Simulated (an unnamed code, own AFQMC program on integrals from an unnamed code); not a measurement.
# C₃H₅ (doublet): AFQMC on the coupled-cluster ladder as a free ligand, def2-TZVP

How near does AFQMC come to the top of the ladder for C₃H₅ (doublet)?

Computed with the unnamed code, Gaussian basis, and an in-house AFQMC program on its integrals; all values are calculated. Level: def2-TZVP, frozen cores.

The runs, in order: PBE (unrestricted); r2SCAN (unrestricted); CCSD(T) on UHF; PBE0 (unrestricted); B3LYP (unrestricted); wB97M-V (unrestricted); B2PLYP (unrestricted); Phaseless AFQMC, single-determinant trial on UHF; Free-projection AFQMC, CISD trial on UHF.

1 further run of the same task is left out (it didn't finish).

### 1 The geometry

The geometry is a PBE0/def2-SVP stationary point (not a proven minimum).

8 atoms, charge 0, spin multiplicity 2.

Atoms are counted from 1 here; the program's logs count them from 0.

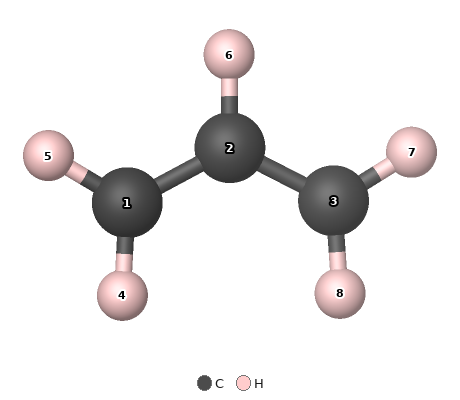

The geometry (carbon dark grey, hydrogen pink); atoms are numbered from 1 in the order of the file.

### 2 PBE (unrestricted)

Contents of in.yaml:

```yaml
crystal:
  periodic: [false, false, false]
  atoms:
    - {symbol: C, position_ang: [-1.471669, 1.366572, 0.808126]}
    - {symbol: C, position_ang: [-1.062397, 0.450056, -0.146953]}
    - {symbol: C, position_ang: [-0.468628, -0.772350, 0.122933]}
    - {symbol: H, position_ang: [-1.341649, 1.163772, 1.875291]}
    - {symbol: H, position_ang: [-1.934362, 2.314551, 0.526443]}
    - {symbol: H, position_ang: [-1.220959, 0.713132, -1.200130]}
    - {symbol: H, position_ang: [-0.169019, -1.449579, -0.679387]}
    - {symbol: H, position_ang: [-0.283318, -1.093254, 1.152276]}
basis:
  gaussian: {orbitals: def2-TZVP}
magnetization: {spin_polarized: true, initial_magnetization: 1}
hamiltonian: {xc: {name: PBE}}
output: {orbitals: {seedname: orbitals}}
```

Launch:

```console
> dft run in.yaml --threads 1 --pin off --events-out ev --progress --plain --max-ram 5120MiB --backend cpu
```

The log of the run:

```text
Functional definition: PBE
  name "PBE"
  cite "Perdew, Burke & Ernzerhof, Phys. Rev. Lett. 77, 3865 (1996) doi:10.1103/PhysRevLett.77.3865"
  parent pbe
  parameter kappa = 0.804
  parameter beta = 0.06672455060314922
  exchange = pbe_x(kappa = kappa, mu = beta*pi^2/3)
  correlation = pbe_c(beta = beta)
760 factors; their error is unknown
mean field evaluation 1: about -3177.8711 eV, gradient 4.3e1 eV
mean field evaluation 2: about -3165.8872 eV, gradient 6.3e1 eV
mean field evaluation 4: about -3187.2721 eV, gradient 5.8e0 eV
mean field evaluation 8: about -3187.4165 eV, gradient 5.6e-2 eV
mean field evaluation 16: about -3187.3855 eV, gradient 5.9e-5 eV
mean field -3187.38552875 eV, -117.1342576940 hartree, gradient 1.4e-5 eV, S^2 0.765956; 0 other end points of the search recorded, 0 dependent functions left out
reference -3187.38556471 eV, -117.1342590156 hartree; 12, 11 occupied and 111, 112 virtual orbitals, 760 factors
Total energy: -3187.38556471 eV, -117.1342590156 hartree
```

Wall time 2.1 s (1 thread of AMD EPYC 7R13 (Zen 3), shared host); peak memory 0.73 GiB.

From the report: ⟨S²⟩ of the determinant 0.766 (pure doublet: 0.75).

### 3 r2SCAN (unrestricted)

in.yaml, as its differences from that of step 2:

```diff
@@ -14,3 +14,2 @@
 magnetization: {spin_polarized: true, initial_magnetization: 1}
-hamiltonian: {xc: {name: PBE}}
-output: {orbitals: {seedname: orbitals}}
+hamiltonian: {xc: {name: r2SCAN}}
```

The command is unchanged.

The log of the run:

```text
Functional definition: r2SCAN
  name "r2SCAN"
  cite "Furness, Kaplan, Ning, Perdew & Sun, J. Phys. Chem. Lett. 11, 8208 (2020) doi:10.1021/acs.jpclett.0c02405"
  cite "Furness, Kaplan, Ning, Perdew & Sun, J. Phys. Chem. Lett. 11, 9248 (2020) doi:10.1021/acs.jpclett.0c03077"
  parent r2scan
  parameter k0 = 0.174
  parameter k1 = 0.065
  parameter a1 = 4.9479
  exchange = r2scan_x(k0 = k0, k1 = k1, a1 = a1)
  correlation = r2scan_c
760 factors; their error is unknown
mean field evaluation 1: about -3182.2161 eV, gradient 3.9e1 eV
mean field evaluation 2: about -3178.0945 eV, gradient 4.7e1 eV
mean field evaluation 4: about -3189.9246 eV, gradient 3.4e0 eV
mean field evaluation 8: about -3189.9843 eV, gradient 7.7e-2 eV
mean field evaluation 16: about -3189.9524 eV, gradient 6.0e-5 eV
mean field -3189.95243676 eV, -117.2285898235 hartree, gradient 6.2e-5 eV, S^2 0.799479; 0 other end points of the search recorded, 0 dependent functions left out
reference -3189.95244849 eV, -117.2285902546 hartree; 12, 11 occupied and 111, 112 virtual orbitals, 760 factors
Total energy: -3189.95244849 eV, -117.2285902546 hartree
```

Wall time 3.7 s (1 thread of AMD EPYC 7R13 (Zen 3), shared host); peak memory 0.73 GiB.

From the report: ⟨S²⟩ of the determinant 0.799 (pure doublet: 0.75).

### 4 CCSD(T) on UHF

in.yaml, as its differences from that of step 3:

```diff
@@ -14,2 +14,2 @@
 magnetization: {spin_polarized: true, initial_magnetization: 1}
-hamiltonian: {xc: {name: r2SCAN}}
+correlation: {method: ccsd_t, electrons: outside_noble_gas, hamiltonian_folder: ham}
```

Launch:

```console
> dft run in.yaml --threads 1 --pin off --events-out ev --progress --plain --max-ram 15360MiB --backend cuda --devices 0, --max-vram 18GiB
```

The log of the run (excerpt; [...] marks lines left out):

```text
Functional definition: HF
  name "HF"
  cite "Fock, Z. Phys. 61, 126 (1930) doi:10.1007/BF01340294"
  parent pbe
[...]
838 factors; integrals over basis functions are off by at most 1.3e-3 eV
[...]
mean field -3170.45954746 eV, -116.5122393546 hartree, gradient 1.5e-6 eV, S^2 0.956314; 0 other end points of the search recorded, 0 dependent functions left out
3 core orbitals not correlated: weight in the atoms' cores, before any rotation towards them, 1.000 or more for the frozen orbitals, at most 0.000 for the correlated occupied ones
reference -3170.45954746 eV, -116.5122393546 hartree; 9, 8 occupied and 111, 112 virtual orbitals, 838 factors
second order -12.03632770 eV of doubles, -0.00000000 eV of singles
cycle   1  -12.72244610 eV  change   -6.9e-1 eV  update   8.9e-2
[...]
cycle  10  -13.28079363 eV  change   -2.2e-6 eV  update   8.7e-6
perturbative correction -0.55202634 eV, -0.0202865939 hartree
Total energy: -3184.29236744 eV, -117.0205861124 hartree
```

It took 6.5 s on 1 × NVIDIA H100 80GB HBM3 with 1 thread of AMD EPYC 7R13 (Zen 3), shared host; peak host memory 0.81 GiB.

From the report: ⟨S²⟩ of the determinant 0.956 (pure doublet: 0.75); correlation -13.8328 eV; T1 0.029; largest double amplitude 0.09.

This run also writes the integrals to the folder ham.

### 5 PBE0 (unrestricted)

in.yaml, as its differences from that of step 4:

```diff
@@ -14,2 +14,3 @@
 magnetization: {spin_polarized: true, initial_magnetization: 1}
-correlation: {method: ccsd_t, electrons: outside_noble_gas, hamiltonian_folder: ham}
+hamiltonian: {xc: {name: PBE0}}
+output: {orbitals: {seedname: orbitals}}
```

Launch:

```console
> dft run in.yaml --threads 1 --pin off --events-out ev --progress --plain --max-ram 5120MiB --backend cpu
```

The log of the run:

```text
Functional definition: PBE0
  name "PBE0"
  cite "Adamo & Barone, J. Chem. Phys. 110, 6158 (1999) doi:10.1063/1.478522"
  cite "Perdew, Burke & Ernzerhof, Phys. Rev. Lett. 77, 3865 (1996) doi:10.1103/PhysRevLett.77.3865"
  parent pbe
  parameter a = 0.25
  parameter kappa = 0.804
  parameter beta = 0.06672455060314922
  exchange = (1 - a)*pbe_x(kappa = kappa, mu = beta*pi^2/3) + a*exact_x
  correlation = pbe_c(beta = beta)
760 factors; their error is unknown
mean field evaluation 1: about -3182.0658 eV, gradient 3.4e1 eV
mean field evaluation 2: about -3181.2784 eV, gradient 3.6e1 eV
mean field evaluation 4: about -3187.8502 eV, gradient 2.1e0 eV
mean field evaluation 8: about -3187.8687 eV, gradient 4.3e-2 eV
mean field evaluation 16: about -3187.8595 eV, gradient 5.3e-5 eV
mean field -3187.85948589 eV, -117.1516752977 hartree, gradient 1.1e-5 eV, S^2 0.790552; 0 other end points of the search recorded, 0 dependent functions left out
reference -3187.85951214 eV, -117.1516762624 hartree; 12, 11 occupied and 111, 112 virtual orbitals, 760 factors
Total energy: -3187.85951214 eV, -117.1516762624 hartree
```

Wall time 2.4 s (1 thread of AMD EPYC 7R13 (Zen 3), shared host); peak memory 0.73 GiB.

From the report: ⟨S²⟩ of the determinant 0.791 (pure doublet: 0.75).

### 6 B3LYP (unrestricted)

in.yaml, as its differences from that of step 5:

```diff
@@ -14,3 +14,2 @@
 magnetization: {spin_polarized: true, initial_magnetization: 1}
-hamiltonian: {xc: {name: PBE0}}
-output: {orbitals: {seedname: orbitals}}
+hamiltonian: {xc: {name: B3LYP}}
```

The command is unchanged.

The log of the run (excerpt; [...] marks lines left out):

```text
Functional definition: B3LYP
  name "B3LYP"
  cite "Stephens, Devlin, Chabalowski & Frisch, J. Phys. Chem. 98, 11623 (1994) doi:10.1021/j100096a001"
  cite "Becke, Phys. Rev. A 38, 3098 (1988) doi:10.1103/PhysRevA.38.3098"
  cite "Lee, Yang & Parr, Phys. Rev. B 37, 785 (1988) doi:10.1103/PhysRevB.37.785"
  cite "Vosko, Wilk & Nusair, Can. J. Phys. 58, 1200 (1980) doi:10.1139/p80-159"
[...]
760 factors; their error is unknown
[...]
mean field -3192.17204503 eV, -117.3101589228 hartree, gradient 4.4e-5 eV, S^2 0.778743; 0 other end points of the search recorded, 0 dependent functions left out
reference -3192.17227587 eV, -117.3101674062 hartree; 12, 11 occupied and 111, 112 virtual orbitals, 760 factors
Total energy: -3192.17227587 eV, -117.3101674062 hartree
```

It took 2.4 s on 1 thread of AMD EPYC 7R13 (Zen 3), shared host; peak memory 1.4 GiB.

From the report: ⟨S²⟩ of the determinant 0.779 (pure doublet: 0.75).

### 7 wB97M-V (unrestricted)

in.yaml, as its differences from that of step 6:

```diff
@@ -14,2 +14,3 @@
 magnetization: {spin_polarized: true, initial_magnetization: 1}
-hamiltonian: {xc: {name: B3LYP}}
+hamiltonian: {xc: {name: wB97M-V}}
+output: {orbitals: {seedname: orbitals}}
```

The command is unchanged.

The log of the run (excerpt; [...] marks lines left out):

```text
Functional definition: wB97M-V
  name "wB97M-V"
  cite "Mardirossian & Head-Gordon, J. Chem. Phys. 144, 214110 (2016) doi:10.1063/1.4952647"
  cite "Becke, J. Chem. Phys. 107, 8554 (1997) doi:10.1063/1.475007"
  cite "Vydrov & Van Voorhis, J. Chem. Phys. 133, 244103 (2010) doi:10.1063/1.3521275"
  # Of w^i u^j: cxij and so on, Table III.
[...]
  gx(w, u) = 1 - cx + cx01*u + cx10*w
  gss(w, u) = css00 + css04*u^4 + css10*w + css20*w^2 + css43*w^4*u^3
  gos(w, u) = cos00 + cos10*w + (cos20 + cos21*u)*w^2 + (cos60 + cos61*u)*w^6
[...]
      + integral(e_c_pw_mod_opposite_spin*gos(b97_w_opposite, b97_u_opposite)) + vv10(b, c)
760 factors; their error is unknown
222 factors; integrals over basis functions are off by at most 1.3e-5 eV
[...]
mean field -3189.99635245 eV, -117.2302036955 hartree, gradient 8.1e-5 eV, S^2 0.784613; 0 other end points of the search recorded, 0 dependent functions left out
reference -3189.99639257 eV, -117.2302051696 hartree; 12, 11 occupied and 111, 112 virtual orbitals, 760 factors
Total energy: -3189.99639257 eV, -117.2302051696 hartree
```

Wall time 7 s (1 thread of AMD EPYC 7R13 (Zen 3), shared host); peak memory 1.5 GiB.

From the report: ⟨S²⟩ of the determinant 0.785 (pure doublet: 0.75).

### 8 B2PLYP (unrestricted)

in.yaml, as its differences from that of step 7:

```diff
@@ -14,3 +14,3 @@
 magnetization: {spin_polarized: true, initial_magnetization: 1}
-hamiltonian: {xc: {name: wB97M-V}}
-output: {orbitals: {seedname: orbitals}}
+hamiltonian: {xc: {name: B2PLYP}}
+correlation: {electrons: outside_noble_gas}
```

Same command.

The log of the run (excerpt; [...] marks lines left out):

```text
Functional definition: B2PLYP
  name "B2PLYP"
  cite "Grimme, J. Chem. Phys. 124, 034108 (2006) doi:10.1063/1.2148954"
  cite "Becke, Phys. Rev. A 38, 3098 (1988) doi:10.1103/PhysRevA.38.3098"
  cite "Lee, Yang & Parr, Phys. Rev. B 37, 785 (1988) doi:10.1103/PhysRevB.37.785"
[...]
838 factors; integrals over basis functions are off by at most 1.3e-3 eV
[...]
mean field -3184.63004251 eV, -117.0329954425 hartree, gradient 2.4e-6 eV, S^2 0.829791; 0 other end points of the search recorded, 0 dependent functions left out
3 core orbitals not correlated: weight in the atoms' cores, before any rotation towards them, 1.000 or more for the frozen orbitals, at most 0.000 for the correlated occupied ones
reference -3184.63018689 eV, -117.0330007482 hartree; 9, 8 occupied and 111, 112 virtual orbitals, 838 factors
second order -15.01877191 eV of doubles, -0.00000000 eV of singles
Total energy: -3188.68525530 eV, -117.1820217638 hartree
```

It took 3.5 s on 1 thread of AMD EPYC 7R13 (Zen 3), shared host; peak memory 1.7 GiB.

From the report: ⟨S²⟩ of the determinant 0.830 (pure doublet: 0.75).

### 9 Phaseless AFQMC, single-determinant trial on UHF

It reads the integrals that the CCSD(T) run on this determinant wrote.

Launch:

```console
> afqmc ham --method phaseless --trial hf --walkers 900 --populations 10 --least-time 40 --time-step 0.005 --steps-per-block 20 --equilibration-blocks 112 --max-blocks 4000 --target-error 0.00072 --factor-cut 1e-05 --start spin_pure --seed 1217 --taylor-order 6
```

The log of the run:

```text
orbitals 120  electrons 9 8  factors 838 of 838
reference energy -116.51223935 Eh
CCSD correlation -0.48806048 Eh in 12 cycles, weight of the determinant in the CISD state 0.8168
energy of the start -116.517518 Eh
 block  time / (1/Eh)  mean weight  energy / Eh
     1     0.100  1.0015  -116.661170
     2     0.200  1.0037  -116.754291
     3     0.300  1.0044  -116.816168
     4     0.400  1.0041  -116.862965
     5     0.500  1.0013  -116.897418
     6     0.600  1.0036  -116.924897
     7     0.700  1.0020  -116.940677
     8     0.800  1.0010  -116.961625
     9     0.900  1.0003  -116.973521
    10     1.000  1.0009  -116.975752
    23     2.300  0.9994  -117.010306
    45     4.500  1.0006  -117.026199
    67     6.700  1.0011  -117.036354
    89     8.900  1.0012  -117.042002
   111    11.100  0.9994  -117.019461
   133    13.300  0.9994  -117.023616
   155    15.500  0.9983  -117.023920
   177    17.700  1.0003  -117.039966
   199    19.900  1.0001  -117.017764
   221    22.100  1.0000  -117.024478
   243    24.300  0.9993  -117.029376
   265    26.500  0.9993  -117.013337
   287    28.700  0.9996  -117.019905
   309    30.900  0.9998  -117.042712
   331    33.100  1.0009  -117.032950
   353    35.300  1.0003  -117.024720
   375    37.500  0.9993  -117.015111
   397    39.700  1.0009  -117.023376
   419    41.900  0.9996  -117.031718
   441    44.100  0.9990  -117.017866
   463    46.300  1.0014  -117.017184
   485    48.500  1.0003  -117.024301
   507    50.700  1.0002  -117.027541
   529    52.900  0.9991  -117.039304
   551    55.100  1.0003  -117.028189
   573    57.300  1.0002  -117.026644
   595    59.500  0.9989  -117.018773
   617    61.700  1.0009  -117.031444
   639    63.900  1.0003  -117.015487
   661    66.100  1.0001  -117.027727
   683    68.300  0.9997  -117.035027
   705    70.500  0.9996  -117.025677
   727    72.700  0.9999  -117.029354
   749    74.900  1.0006  -117.030462
   771    77.100  0.9997  -117.046060
   793    79.300  1.0002  -117.015379
   815    81.500  0.9999  -117.022184
   837    83.700  1.0007  -117.013884
   859    85.900  0.9997  -117.029281
   881    88.100  0.9991  -117.011164
   903    90.300  1.0001  -117.022832
error from the spread of 10 populations
energy -117.025522 +/- 0.001057 Eh
```

Energy -3184.4267 ± 0.0288 eV. Caveats: constraint bias not in the error.

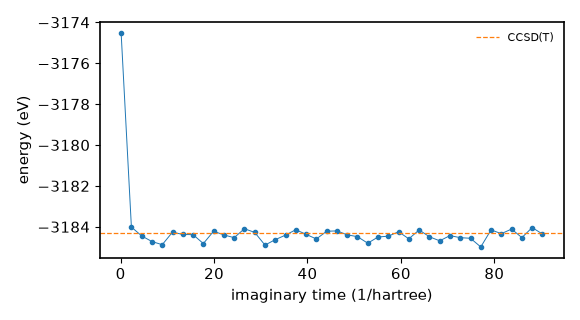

Block energies along the walk.

### 10 Free-projection AFQMC, CISD trial on UHF

It reads the integrals that the CCSD(T) run on this determinant wrote.

Launch:

```console
> afqmc ham --method free --trial cisd --walkers 900 --time-step 0.03 --max-blocks 4000 --target-error 0.00029 --factor-cut 1e-05 --seed 1703 --times 0,0.21,0.42,0.81,1.2,1.8,2.4,3 --taylor-order 8
```

The log of the run:

```text
orbitals 120  electrons 9 8  factors 838 of 838
reference energy -116.51223935 Eh
CCSD correlation -0.48806048 Eh in 12 cycles, weight of the determinant in the CISD state 0.8168
repeat  energy at the last time / Eh  error
    10  -117.018198  0.002418
    20  -117.020837  0.001543
    30  -117.021658  0.001252
    40  -117.021749  0.001042
    50  -117.021927  0.000875
time / (1/Eh)  energy / Eh  error  mean overlap
  0.00  -117.000378  0.000115  1.2248
  0.21  -117.012315  0.000164  1.2248
  0.42  -117.016998  0.000188  1.2265
  0.81  -117.020178  0.000213  1.2287
  1.20  -117.021638  0.000322  1.2310
  1.80  -117.023345  0.000429  1.2164
  2.40  -117.022018  0.000624  1.2278
  3.00  -117.022347  0.000857  1.2164
energy -117.022347 +/- 0.000857 Eh
```

Hardware: 1 × NVIDIA H100 80GB HBM3 with 2 threads of AMD EPYC 7R13 (Zen 3), shared host.

Energy -3184.3403 ± 0.0233 eV. Caveats: remainder of the start not in the error; start is not spin pure; error above the target.

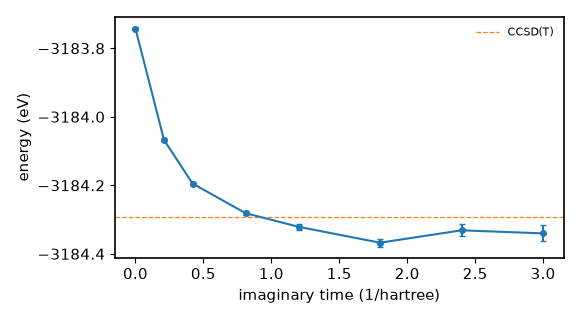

Energy against projection time, with error bars.

### 11 All levels side by side

On the UHF determinant, counted from CCSD(T) (a yardstick, not exact):

| level | energy (eV) | from CCSD(T) (kJ/mol) | statistical error (kJ/mol) |
| --- | --- | --- | --- |
| HF | -3170.4595 | +1334.7 |  |
| MP2 | -3182.4959 | +173.3 |  |
| CCSD | -3183.7403 | +53.3 |  |
| CCSD(T) | -3184.2924 | 0.0 |  |
| Phaseless AFQMC, single-determinant trial, step 0.005, 900 walkers | -3184.4267 | -13.0 | 2.8 |
| Free-projection AFQMC, CISD trial, step 0.03, 900 walkers | -3184.3403 | -4.6 | 2.3 |

The functionals' totals stand on their own zeros and serve differences with other points: PBE -3187.386 eV; r2SCAN -3189.952 eV; PBE0 -3187.860 eV; B3LYP -3192.172 eV; wB97M-V -3189.996 eV; B2PLYP -3188.685 eV.

### 12 Results

```
                                                     quantity               value
Phaseless AFQMC, single-determinant trial on UHF from CCSD(T)  -13.0 ± 2.8 kJ/mol
        Free-projection AFQMC, CISD trial on UHF from CCSD(T)   -4.6 ± 2.3 kJ/mol
```

Free projection has no constraint; at the last time it gives -4.6 ± 2.3 kJ/mol, and from a start that isn't spin pure other spins can mix in. Error bars are statistical and leave out the constraint, the time step and what remains of the start.
